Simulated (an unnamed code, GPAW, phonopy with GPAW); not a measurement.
## Li2O (Fm-3m): converging finite-displacement phonons

Wanted: convergence of finite-displacement phonons of Li2O (Fm-3m).

Main program and level: unnamed code; DFT PBE, scalar-relativistic, plane waves, PAW (first level).

**Measured values to reproduce.**

“Metastable Cation-Disordered Niobium Tungsten Oxides as Li-ion Battery Anode Materials” (2023, arxiv:2306.08735) reports for Li2O, antifluorite, by Raman spectroscopy (reference compound, spectrum in the supplementary information): Raman mode (T2g) about 520 cm⁻¹ [reference compound quoted in passing for comparison; spectrum shown only in the …].

## 1. Starting point

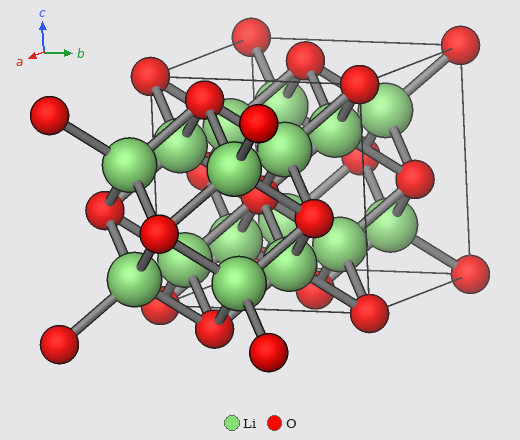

The starting structure, seen slightly off an axis (lithium green, oxygen red). 2×1×1 cells are drawn. This picture shows the conventional cell, with its axes. Some periodic images of atoms are drawn too.

## 2. A probe with smearing

A cheap run with smearing and empty bands tells whether the crystal has a gap, which sets the smearing width and the k meshes later on.

File input.yaml:

```yaml
crystal:
  lattice:
    - [-2.305, 0.0, 2.305]
    - [0.0, 2.305, 2.305]
    - [-2.305, 2.305, 0.0]
  atoms:
    - { symbol: Li, position: [0.75, 0.75, 0.75] }
    - { symbol: Li, position: [0.25, 0.25, 0.25] }
    - { symbol: O, position: [0.0, 0.0, 0.0] }
kpoints:
  mp_grid: { grid: [6, 6, 6] }
hamiltonian:
  xc: pbe
scf:
  occupations: { method: gaussian, width: 0.1 }
output:
  forces: true
  stress: true
  eigenvalues: true
```

Run with:

```console
dft run input.yaml --threads 2 --pin off --max-ram 5120MiB --backend cpu --events-out ev --progress --plain --runs-dir out
```

Numbers of over 12 decimals in the logs are rounded to 6 here.

Output:

```text
Engine: dft, aarch64-unknown-linux-gnu
Pseudopotentials: kind: paw
Pseudopotential: Li, paw, valence charge 3, recommended cutoff 420 eV (normal), Li.paw
Pseudopotential: O, paw, valence charge 6, recommended cutoff 420 eV (normal), O.paw
Functional definition: PBE
  parameter kappa = 0.804
  parameter beta = 0.066725
  exchange = pbe_x(kappa = kappa, mu = beta*pi^2/3)
  correlation = pbe_c(beta = beta)
Crystal: 3 atoms, lattice volume = 24.493 Å³
Basis set: ecut = 420 eV, 531 PW (Γ), exchange–correlation on 48×48×48 points (8 copies of the dense FFT grid, shifted against one another)
Bands: 10, of which v1, the nominal top of the filled ones, is band 6 counted from 1 (5 counted from 0)
Symmetry: 48 space group operations
Space group: Fm-3m (ITA 225), of the structure as read, at distance tolerance 2.9e-5 Å
k-points: 16 of 216
Non-local potential: Li, projectors of the file, l = 0: 3, l = 1: 2, l = 2: 1
[...]
Σ components = -979.862195   (vs F -979.862195, Δ=0.00e0)
--- Forces (eV/Å), atoms counted from 1 ---
  atom   1  Li     0.00000000    -0.00000000    -0.00000000
  atom   2  Li     0.00000000    -0.00000000    -0.00000000
  atom   3  O      0.00000000     0.00000000     0.00000000
  max |Σ_I F_I| component: 4.63e-17 eV/Å
--- Stress (GPa, compression-positive) ---
        0.850163      -0.000000      -0.000000
       -0.000000       0.850163      -0.000000
        0.000000       0.000000       0.850163
  P = ⅓ Tr σ = 0.8502 GPa (8.502 kbar)
--- Band table (eV; the first three rows and the last of 16) ---
  k-point 0: bands = ["-39.9705", "-39.6342", "-12.4789", "2.9730", "2.9730", "2.9730", "8.2852", "14.9530", "14.9530", "14.9530"]
  k-point 1: bands = ["-39.9445", "-39.6536", "-12.4274", "2.1319", "2.8516", "2.8516", "8.9894", "14.9516", "15.2899", "15.2899"]
  k-point 2: bands = ["-39.8762", "-39.7086", "-12.3159", "0.7760", "2.6278", "2.6278", "10.5562", "14.2711", "15.3397", "15.3397"]
  k-point 15: bands = ["-39.8113", "-39.7565", "-12.2006", "1.2423", "1.4245", "1.5315", "9.4404", "14.3670", "16.8598", "17.4576"]
[key lines of the parts left out:]
SCF converged after 6 iterations
Free energy (F): -979.862195 eV
Fermi energy:    5.475165 eV
```

Elapsed: 0.5 s, on 2 threads of Arm Neoverse N1, shared host; peak memory 0.24 GiB.

Numbers from this step:

| Quantity | Value |
| --- | --- |
| pressure | 0.8502 GPa |
| gap on the k-mesh | 5.004 eV |
| volume per atom | 8.164 Å³ |

A gap of 5.0 eV opens on this mesh, so the crystal is taken as an insulator; the start stands at 0.85 GPa.

## 3. Relaxing the cell and atoms

Harmonic phonons need atoms free of forces, and the cell at zero pressure is wanted, so the reference level first brings cell and atoms to rest.

input.yaml, the sections that differ from step 2:

```yaml
kpoints:
  mp_grid: { grid: [8, 8, 8] }
scf:
  occupations: { method: gaussian, width: 0.02 }
output:
  forces: true
  stress: true
  eigenvalues: true
  write_density: true
  write_potential: true
  elf: true
  volumetric_format: npy
relax:
  adjacent_minimum: "off"
  f_tol: 0.005
  max_steps: 80
  cell: { stress_tol: 0.05 }
# crystal, hamiltonian: as in step 2
```

Output:

```text
[...]
Crystal: 3 atoms, lattice volume = 24.493 Å³
Basis set: ecut = 420 eV, 531 PW (Γ), exchange–correlation on 48×48×48 points (8 copies of the dense FFT grid, shifted against one another)
Bands: 10, of which v1, the nominal top of the filled ones, is band 6 counted from 1 (5 counted from 0)
Symmetry: 48 space group operations
[...]
k-points: 29 of 512
[...]
SCF iter   1: F=—  HF=-979.862134 eV  |F-HF|=—  |Δ(HF+E_count)|=         —  Δρ=5.05e-4  dr2=1.08e-5  ethr=1.77e-3  ⟨swp⟩=5.8  Hψ=1665  notcnv=0
[...]
SCF iter   6: F=-979.862097 eV  HF=-979.862097 eV  |F-HF|=2.00e-9  |Δ(HF+E_count)|=   4.30e-9  Δρ=3.61e-6  dr2=2.56e-9  ethr=1.94e-10  ⟨swp⟩=4.3  Hψ=1178  notcnv=0
SCF 1 converged in 6 iterations: F = -979.862097 eV  dr2 = 2.56e-9
[...]
relax step   1: F+E_penalty+E_count = -979.86209716 eV  Δ(F+E_penalty+E_count) = +0.000e0 eV  max|allowed force component| = 1.850e-17 eV/Å  Δτ_max = 0.0000 Å  P = +0.849 GPa  Ω = 24.493 Å³  (6 SCF iters, dr2 threshold 1.00e-7 eV, accepted)
[...]
relax step   2: F+E_penalty+E_count = -979.86220777 eV  Δ(F+E_penalty+E_count) = -1.106e-4 eV  max|allowed force component| = 4.934e-17 eV/Å  Δτ_max = 0.0000 Å  P = +0.561 GPa  Ω = 24.574 Å³  energy of the carried Pulay correction = -2.448e-4 eV  (6 SCF iters, dr2 threshold 3.00e-7 eV, accepted)
[...]
relax step   4: F+E_penalty+E_count = -979.86279389 eV  Δ(F+E_penalty+E_count) = -7.861e-4 eV  max|allowed force component| = 9.252e-17 eV/Å  Δτ_max = 0.0000 Å  P = +0.057 GPa  Ω = 24.733 Å³  stress off target by 5.70e-2 GPa  SCF on the basis re-selected at this cell (its energy is not comparable with the rows above)  (6 SCF iters)
[...]
relax step   6: F+E_penalty+E_count = -979.86274769 eV  Δ(F+E_penalty+E_count) = +4.547e-12 eV  max|allowed force component| = 8.943e-17 eV/Å  Δτ_max = 0.0000 Å  P = +0.004 GPa  Ω = 24.750 Å³  stress off target by 3.76e-3 GPa  SCF on the basis re-selected at this cell (its energy is not comparable with the rows above)  (7 SCF iters)
basis re-selected at this cell: Δ(F+E_penalty+E_count) = +4.547e-12 eV, ΔP = +0.001 GPa vs the last step (what re-selecting the basis moved, of the pressure what is left beyond the Pulay correction that the steps carried, after the strain that the cell walked since its last selection, with what the two solves' SCF thresholds leave and, on support functions, any second-order correction that the steps lacked; it is no  [...]
SCF converged after 7 iterations
Free energy (F): -979.862748 eV
[...]
Internal energy: -979.862748 eV  (E = F + TS)
E sigma→0 (E₀):  -979.862748 eV
Fermi energy:    5.393234 eV
[...]
--- Stress (GPa, compression-positive) ---
        0.003755      -0.000000       0.000000
       -0.000000       0.003755      -0.000000
        0.000000      -0.000000       0.003755
  P = ⅓ Tr σ = 0.0038 GPa (0.038 kbar)
--- Band table (eV; the first three rows and the last of 29) ---
[...]
--- Relaxed structure (4 steps of the walk, 4 accepted, 2 SCFs on fresh bases) ---
  F+E_penalty+E_count = -979.86274769 eV   max|allowed force component| = 8.943e-17 eV/Å   (the final SCF, on the basis selected at the relaxed cell)
  cell:  # Å, volume = 24.7498 Å³
    - [-2.313025, 0, 2.313025]
    - [0, 2.313025, 2.313025]
    - [-2.313025, 2.313025, 0]
  atoms:
    - { symbol: Li, position: [0.750000, 0.750000, 0.750000] }
    - { symbol: Li, position: [0.25, 0.25, 0.25] }
    - { symbol: O, position: [0, 0, 0] }
```

Elapsed: 3.9 s, on 2 threads; peak memory 0.27 GiB; 7 s of CPU time.

Relaxation path:

| step | energy less that of the first step (eV) | largest force component (eV/Å) | pressure (GPa) | volume (Å³) |
| --- | --- | --- | --- | --- |
| 1 | 0.0000 | 0.0000 | 0.85 | 24.49 |
| 2 | -0.0001 | 0.0000 | 0.56 | 24.57 |
| 3 | 0.0001 | 0.0000 | 0.01 | 24.73 |
| 4* | -0.0007 | 0.0000 | 0.06 | 24.73 |
| 5 | -0.0007 | 0.0000 | 0.00 | 24.75 |
| 6* | -0.0007 | 0.0000 | 0.00 | 24.75 |

Relaxation steps marked * repeat the geometry before them on a plane-wave basis chosen anew for their cell, so energy and pressure can jump there.

The run keeps the 48 symmetry operations that it works with, so distortions that break them were not tested.

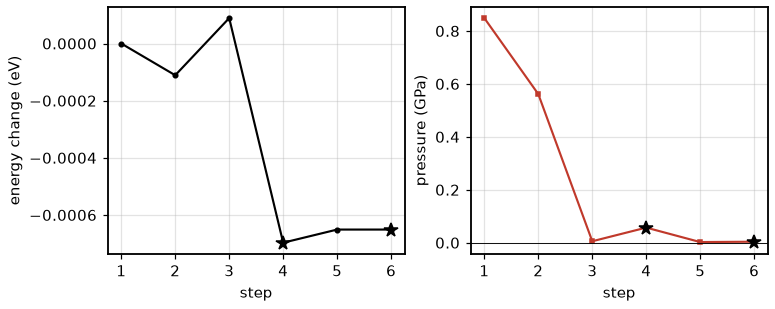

Energy and pressure along the relaxation. Stars mark steps on a basis chosen anew.

| conventional cell, symmetrised | before | after | change |
| --- | --- | --- | --- |
| a (Å) | 4.610 | 4.626 | +0.3 % |
| b (Å) | 4.610 | 4.626 | +0.3 % |
| c (Å) | 4.610 | 4.626 | +0.3 % |
| volume (Å³/atom) | 8.16 | 8.25 | +1.0 % |

Final coordinates:

```xyz
3
Lattice="-2.3130 0.0000 2.3130 0.0000 2.3130 2.3130 -2.3130 2.3130 0.0000" Properties=species:S:1:pos:R:3 pbc="T T T"
Li   -3.4695    3.4695    3.4695
Li   -1.1565    1.1565    1.1565
O     0.0000    0.0000    0.0000
```

Numbers from this step:

| Property | Result |
| --- | --- |
| pressure | 0.003755 GPa |
| gap on the k-mesh | 4.984 eV |
| volume per atom | 8.250 Å³ |

## 4. Tight relaxation

Linear response wants forces and stress near zero, so the relaxation is tightened. Mesh or smearing change with it, which can move the cell a little.

File input.yaml:

```yaml
crystal:
  lattice:
    - [-2.3130253921, 0.0, 2.3130253921]
    - [0.0, 2.3130253921, 2.3130253921]
    - [-2.3130253921, 2.3130253921, 0.0]
  atoms:
    - { symbol: Li, position: [0.75, 0.75, 0.75] }
    - { symbol: Li, position: [0.25, 0.25, 0.25] }
    - { symbol: O, position: [0.0, 0.0, 0.0] }
kpoints:
  mp_grid: { grid: [8, 8, 8] }
hamiltonian:
  xc: pbe
scf:
  occupations: { method: fixed }
output:
  forces: true
  stress: true
  eigenvalues: true
relax:
  adjacent_minimum: "off"
  f_tol: 0.001
  max_steps: 60
  cell: { stress_tol: 0.01 }
```

Output:

```text
[...]
Crystal: 3 atoms, lattice volume = 24.750 Å³
Basis set: ecut = 420 eV, 531 PW (Γ), exchange–correlation on 48×48×48 points (8 copies of the dense FFT grid, shifted against one another)
Bands: 10, of which v1, the nominal top of the filled ones, is band 6 counted from 1 (5 counted from 0)
Symmetry: 48 space group operations
[...]
k-points: 29 of 512
[...]
SCF iter   1: F=—  HF=-979.862829 eV  |F-HF|=—  |Δ(HF+E_count)|=         —  Δρ=4.83e-4  dr2=8.73e-6  ethr=1.77e-3  ⟨swp⟩=4.0  Hψ=1512  notcnv=0  defer=35
[...]
SCF iter   6: F=-979.862748 eV  HF=-979.862748 eV  |F-HF|=4.20e-8  |Δ(HF+E_count)|=   2.45e-8  Δρ=1.68e-5  dr2=5.52e-8  ethr=8.33e-10  ⟨swp⟩=5.2  Hψ=1409  notcnv=0
SCF 1 converged in 6 iterations: F = -979.862748 eV  dr2 = 5.52e-8
[...]
relax step   1: F+E_penalty+E_count = -979.86274766 eV  Δ(F+E_penalty+E_count) = +0.000e0 eV  max|allowed force component| = 1.234e-17 eV/Å  Δτ_max = 0.0000 Å  P = +0.003 GPa  Ω = 24.750 Å³  (6 SCF iters, dr2 threshold 1.00e-7 eV, accepted)
[...]
SCF 2 converged in 6 iterations: F = -979.862748 eV  dr2 = 3.37e-13
relax step   2: F+E_penalty+E_count = -979.86274769 eV  Δ(F+E_penalty+E_count) = -3.079e-8 eV  max|allowed force component| = 2.776e-17 eV/Å  Δτ_max = 0.0000 Å  P = +0.004 GPa  Ω = 24.750 Å³  stress off target by 3.77e-3 GPa  SCF on the basis re-selected at this cell (its energy is not comparable with the rows above)  (6 SCF iters)
[...]
SCF converged after 6 iterations
Free energy (F): -979.862748 eV
[...]
Internal energy: -979.862748 eV  (E = F + TS)
E sigma→0 (E₀):  -979.862748 eV
Fermi energy:    2.901393 eV
[...]
--- Stress (GPa, compression-positive) ---
        0.003774       0.000000       0.000000
        0.000000       0.003774      -0.000000
        0.000000      -0.000000       0.003774
  P = ⅓ Tr σ = 0.0038 GPa (0.038 kbar)
--- Band table (eV; the first three rows and the last of 29) ---
[...]
--- Relaxed structure (1 steps of the walk, 1 accepted, 1 SCFs on fresh bases) ---
[...]
cell:  # Å, volume = 24.7498 Å³
    - [-2.3130253921, 0.0, 2.3130253921]
    - [0.0, 2.3130253921, 2.3130253921]
    - [-2.3130253921, 2.3130253921, 0.0]
  atoms:
    - { symbol: Li, position: [0.75, 0.75, 0.75] }
    - { symbol: Li, position: [0.250000, 0.250000, 0.250000] }
    - { symbol: O, position: [0.0, 0.0, 0.0] }
```

It took 1.3 s on 2 threads; peak memory 0.26 GiB; 2.4 s of CPU time.

Little changed from the start: no atom moved by 0.005 Å and no cell edge by 0.1 %.

Worked out from the results:

- pressure: 0.003774 GPa

The pressure is down to 0.004 GPa, small enough for phonons.

## 5. Linear response in the unnamed code

Linear response needs no supercell and no finite shift, so it serves as the reference. The response to a field is asked too, for the Born charges and infrared strengths.

input.yaml, the sections that differ from step 4:

```yaml
output:
  eigenvalues: true
phonons:
  method: dfpt
  dielectric: true
  rigid_motions: translations
# crystal, kpoints, hamiltonian, scf: as in step 4
# relax: removed
```

Output:

```text
[...]
Crystal: 3 atoms, lattice volume = 24.750 Å³
Basis set: ecut = 420 eV, 531 PW (Γ), exchange–correlation on 48×48×48 points (8 copies of the dense FFT grid, shifted against one another)
Bands: 10, of which v1, the nominal top of the filled ones, is band 6 counted from 1 (5 counted from 0)
Symmetry: 48 space group operations
k-points: 95 of 512 (irreducible under 4 space group operations, time reversal used)
[...]
SCF iter   1: F=—  HF=-979.862853 eV  |F-HF|=—  |Δ(HF+E_count)|=         —  Δρ=4.87e-4  dr2=9.28e-6  ethr=1.77e-3  ⟨swp⟩=4.0  Hψ=4934  notcnv=0  defer=132
[...]
SCF iter   9: F=-979.862748 eV  HF=-979.862748 eV  |F-HF|=2.51e-11  |Δ(HF+E_count)|=  1.40e-10  Δρ=3.96e-7  dr2=3.26e-11  ethr=1.00e-12  ⟨swp⟩=4.0  Hψ=3599  notcnv=0
SCF 1 converged in 9 iterations: F = -979.862748 eV  dr2 = 3.26e-11
[...]
DFPT response loops at Γ: preconditioner auto → none (the input reference at scf.mixing.eps_inf says where Resta's filter doesn't serve); β = 0.50; Broyden in place of MSR1
SCF converged after 9 iterations
Free energy (F): -979.862748 eV
[...]
Internal energy: -979.862748 eV  (E = F + TS)
E sigma→0 (E₀):  -979.862748 eV
Fermi energy:    2.901398 eV
[...]
--- Band table (eV; the first three rows and the last of 95) ---
[...]
--- Phonons (Γ-DFPT): 2 representative perturbations + reference, on 95 of 512 k-points (Σ response iterations 7) ---
  k mesh reduced under 4 symmetry operations, with k and −k counted as one. Each operation leaves every solved perturbation unchanged. A smaller set is not considered because the run solves the response to a homogeneous field
  ASR residual: 3.433e-4 → 0.000e0 eV/Å²; symmetrization residual: 9.183e-7 eV/Å²
  ASR residual per site (eV/Å²): 7.21e-5 7.21e-5 3.43e-4
  Γ frequencies (cm⁻¹): 0.00 0.00 0.00 422.20 422.20 422.20 519.42 519.42 519.42
  ε∞ (high-frequency dielectric tensor):
        2.915981    -0.000000     0.000000
        0.000000     2.915981     0.000000
        0.000000    -0.000000     2.915981
  ε⁰ (static dielectric tensor: ions relaxed, cell fixed):
        7.835160     0.000000    -0.000000
        0.000000     7.835160    -0.000000
       -0.000000    -0.000000     7.835160
  ε⁰ − ε∞ (ionic part):
        4.919178     0.000000    -0.000000
        0.000000     4.919178    -0.000000
       -0.000000    -0.000000     4.919178
  softest optical mode at Γ: 422.20 cm⁻¹; the repairs (sum rule, projections) moved no ω² at Γ by more than (2.48 cm⁻¹)²
  Born effective charges Z* (e; rows j = field, columns β = displacement):
    site 0:
         0.90525    0.00000    0.00000
        -0.00000    0.90525    0.00000
         0.00000    0.00000    0.90525
    site 1:
         0.90525    0.00000    0.00000
        -0.00000    0.90525    0.00000
        -0.00000   -0.00000    0.90525
    site 2:
        -1.81050   -0.00000   -0.00000
         0.00000   -1.81050   -0.00000
        -0.00000    0.00000   -1.81050
  Z* charge neutrality: 5.387e-6 e pre-enforcement
  k-mesh period / interband length: 26.2 Å / 1.11 Å = 23.53 at k = (0.0000, 0.0000, 0.0000), direct gap 5.235 eV — 14 or more, which is no proof of convergence
  optical modes at Γ without the LO–TO term, one row a degenerate level:
      ω (cm⁻¹)  modes    IR ((D/Å)²/amu)
        422.20      3            30.5256
        519.42      3             0.0000
  optical modes at Γ + LO–TO along q̂ = [1.0000, 0.0000, 0.0000]:
      ω (cm⁻¹)  modes    IR ((D/Å)²/amu)
        422.20      2            20.3504
        519.42      3             0.0000
        692.07      1            10.1752
  optical modes at Γ + LO–TO along q̂ = [0.0000, 1.0000, 0.0000]:
      ω (cm⁻¹)  modes    IR ((D/Å)²/amu)
        422.20      2            20.3504
        519.42      3             0.0000
        692.07      1            10.1752
  optical modes at Γ + LO–TO along q̂ = [0.0000, 0.0000, 1.0000]:
      ω (cm⁻¹)  modes    IR ((D/Å)²/amu)
        422.20      2            20.3504
        519.42      3             0.0000
        692.07      1            10.1752
```

It took 8.7 s on 2 threads; peak memory 0.36 GiB; 17 s of CPU time.

Numbers from this step:

| Quantity | Value |
| --- | --- |
| sum-rule residual before enforcement | 3.43e-4 eV/Å² |
| miss of the charge sum rule | 5.39e-6 e |
| highest optical zone-centre mode (no LO-TO term) | 519.4 cm⁻¹ |
| lowest optical zone-centre mode | 422.2 cm⁻¹ |
| mean high-frequency dielectric constant | 2.916 |
| largest Born charge in size (third of the trace) | 1.810 e |
| mean static dielectric constant | 7.835 |
| highest mode moved by the LO-TO term | 692.1 cm⁻¹ |

No LO-TO term; unit eigenvectors of the mass-weighted matrix. The modes at Γ (shares of kinetic energy by element, %):

| mode | frequency (cm⁻¹) | symmetry | Li % | O % |
| --- | --- | --- | --- | --- |
| 1 | 0.0 | T1u | 46 | 54 |
| 2 | 0.0 | T1u | 46 | 54 |
| 3 | 0.0 | T1u | 46 | 54 |
| 4 | 422.2 | T1u | 54 | 46 |
| 5 | 422.2 | T1u | 54 | 46 |
| 6 | 422.2 | T1u | 54 | 46 |
| 7 | 519.4 | T2g | 100 | 0 |
| 8 | 519.4 | T2g | 100 | 0 |
| 9 | 519.4 | T2g | 100 | 0 |

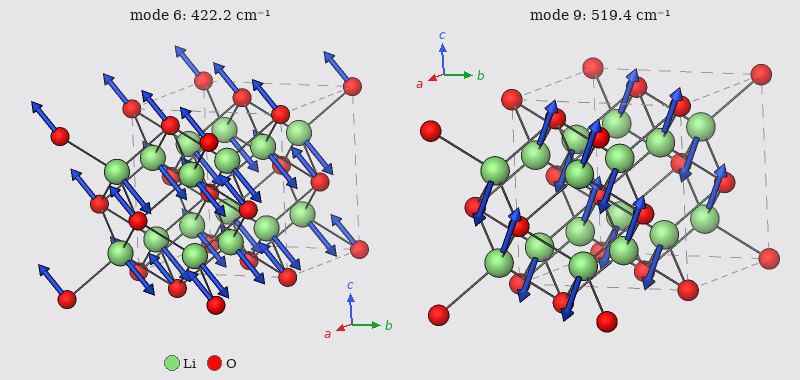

Displacement patterns of modes 6 and 9 at Γ; arrows are exaggerated. 2×1×1 conventional cells are drawn. Some periodic images of atoms are drawn too.

Transverse modes. Infrared lines, with heights relative to the strongest:

| position (cm⁻¹) | label | IR intensity ((D/Å)²/amu), degenerate modes summed, relative |
| --- | --- | --- |
| 422 | T1u | 100 |
| 519 | T2g | 0.0 |

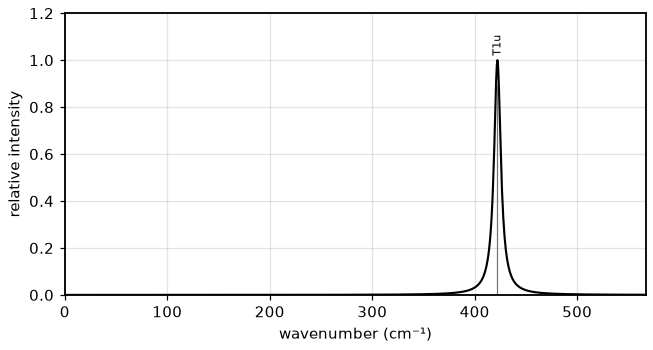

The infrared spectrum, broadened with Lorentzians of width 8 cm⁻¹; bars mark the lines.

The lowest optical mode at Γ lies at 422 cm⁻¹.

## 6. Forces on displaced atoms, basis dzp

At the zone centre all cells move alike, so single atoms of the unit cell are moved, by 0.02 Å along the few directions that symmetry leaves unlike. Atomic orbitals (dzp) on a grid make a smaller and less complete basis than plane waves.

This step: DFT PBE, scalar-relativistic, numerical atomic orbitals (dzp), GPAW PAW setups (GPAW 26.7.0).

File forces.py:

```python
import os
import numpy as np
from ase.io import read, write
from gpaw import GPAW, FermiDirac
from glob import glob
from ase.parallel import parprint, world

def calculator(label):
    return GPAW(mode='lcao', basis='dzp', h=0.14, xc='PBE', kpts={'size': (8, 8, 8), 'gamma': True},
                occupations=FermiDirac(0.01), convergence={'density': 1e-7}, maxiter=200, txt=label + '.txt')

forces = []
for name in sorted(glob('POSCAR-*')):
    atoms = read(name, format='vasp')
    atoms.calc = calculator(name.replace('POSCAR', 'disp'))
    forces.append(atoms.get_forces())
    parprint(name, 'energy', round(atoms.get_potential_energy(), 6), 'eV  largest force', round(float(abs(forces[-1]).max()), 5), 'eV/A', flush=True)
if world.rank == 0:
    np.save('forces.npy', np.array(forces))
```

File POSCAR:

```
Li O 
 1.0000000000000000
    -2.3130253921000001    0.0000000000000000    2.3130253921000001
     0.0000000000000000    2.3130253921000001    2.3130253921000001
    -2.3130253921000001    2.3130253921000001    0.0000000000000000
 Li  O  
   2   1
Direct
  0.7500000000000000  0.7500000000000000  0.7500000000000000
  0.2500000000000000  0.2500000000000000  0.2500000000000000
 -0.0000000000000000  0.0000000000000000 -0.0000000000000000
```

File displace.py:

```python
import phonopy
from phonopy.interface.calculator import read_crystal_structure, write_supercells_with_displacements

cell, info = read_crystal_structure('POSCAR', interface_mode='vasp')
ph = phonopy.Phonopy(cell, supercell_matrix=[1, 1, 1], primitive_matrix='P')
ph.generate_displacements(distance=0.02)
write_supercells_with_displacements('vasp', ph.supercell, ph.supercells_with_displacements)
ph.save('phonopy_disp.yaml')
print(len(ph.supercells_with_displacements), 'displaced supercells of', len(ph.supercell), 'atoms')
```

Run with:

```console
python displace.py
mpirun -n 2 gpaw python forces.py
```

Output:

```text

```

Hardware: 2 MPI ranks.

The run was cut off at its time limit.

The time allotted to this level ran out, so this level gives no phonons.

[end of part 1 of 2]

[Host names and launcher messages were left out of these logs when they were recorded.]

[Logs are printed without paths, hosts, clocks, repeated set-up lines and the standing remarks that a program may print on its own settings, such as how far it seeks lower states.]

[Hosts, paths, dates, database ids (printed as entryN), source tags and the programs' standing remarks are cut or masked in the printed files.]
